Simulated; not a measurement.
# Formation energy of Cs_Al in AlN

Cs on an Al site (Cs_Al) in AlN (P6₃mc), in a supercell of 72 atoms, by r²SCAN. Formation energies are given with chemical potentials of the pure elements. For Al that is the Al-rich limit. Other conditions shift all charge states alike, by an amount that depends on the compounds of Cs too. The solid line is the lowest formation energy, dotted lines continue each charge state, and the slope is the charge.

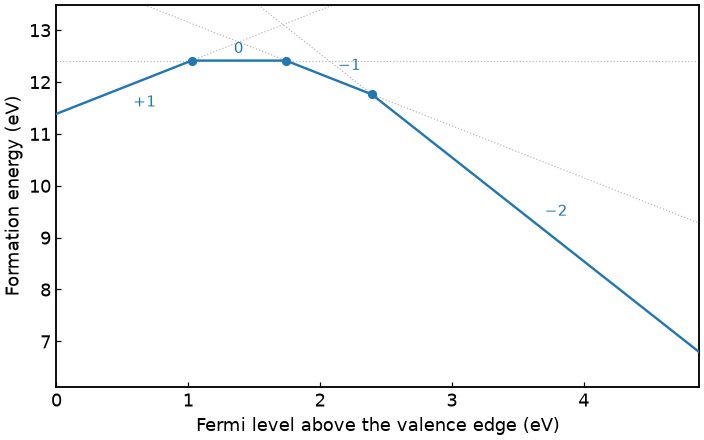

As the Fermi level rises through the gap, the lowest state goes +1 → 0 → −1 → −2. The transition levels are ε(+1/0) = 1.03 eV, ε(0/−1) = 1.74 eV and ε(−1/−2) = 2.39 eV, counted from the valence edge.

Charge states from +1 to −2 were run. The corrections for finite cell size reach 0.60 eV. The gap is 4.88 eV in r²SCAN, as a rule still less than the measured one. Cs is taken from the pure element. If one of its compounds is more stable under these conditions, the defect costs more, by the same amount in every charge state.

Unless a measurement is named, the values are calculated.

Measured cost of this study's runs, whether or not they are used above, all on 4 threads of Arm Neoverse V1, shared host:

| run | level | formula | atoms | charge | k-mesh | cutoff | runs | wall time |
| --- | --- | --- | --- | --- | --- | --- | --- | --- |
| relaxation of atoms | r2SCAN | CsAl35N36 | 72 | -2 | 1×1×1 | 500 eV | 1 | 2.3 min |
| relaxation of atoms | r2SCAN, spin-polarised | CsAl35N36 | 72 | -1 | 1×1×1 | 500 eV | 1 | 6 min |
| relaxation of atoms | r2SCAN | CsAl35N36 | 72 | 0 | 1×1×1 | 500 eV | 1 | 2.3 min |
| relaxation of atoms | r2SCAN, spin-polarised | CsAl35N36 | 72 | 0 | 1×1×1 | 500 eV | 1 | 6.8 min |
| relaxation of atoms | r2SCAN, spin-polarised | CsAl35N36 | 72 | +1 | 1×1×1 | 500 eV | 2 | 4.7 to 6.2 min each |
| relaxation of atoms and bands | r2SCAN | AlN | 8 | 0 | 3×3×1 | 500 eV | 1 | 11 s |
| SCF, from a saved state | r2SCAN | CsAl35N36 | 72 | -2 | 2×2×2 | 500 eV | 1 | 76 s |
| SCF, from a saved state | r2SCAN | CsAl35N36 | 72 | 0 | 2×2×2 | 500 eV | 5 | 79 s to 1.9 min each |
| SCF and fields at the nuclei, from a saved state | r2SCAN, spin-polarised | CsAl35N36 | 72 | -1 | 2×2×2 | 500 eV | 1 | 2.9 min |
| SCF and fields at the nuclei, from a saved state | r2SCAN, spin-polarised | CsAl35N36 | 72 | 0 | 2×2×2 | 500 eV | 1 | 4.1 min |
| SCF and fields at the nuclei, from a saved state | r2SCAN, spin-polarised | CsAl35N36 | 72 | +1 | 2×2×2 | 500 eV | 2 | 3.1 min each |
| SCF and bands | r2SCAN | AlN | 8 | 0 | 6×6×2 | 500 eV | 1 | 7.5 s |
| place-levels (post-processing) | r2SCAN | CsAl35N36 | 72 | 0 | – | – | 1 | 0.68 s |

Each time is that of one step. Some steps read the files of earlier runs, which need not all be listed here.
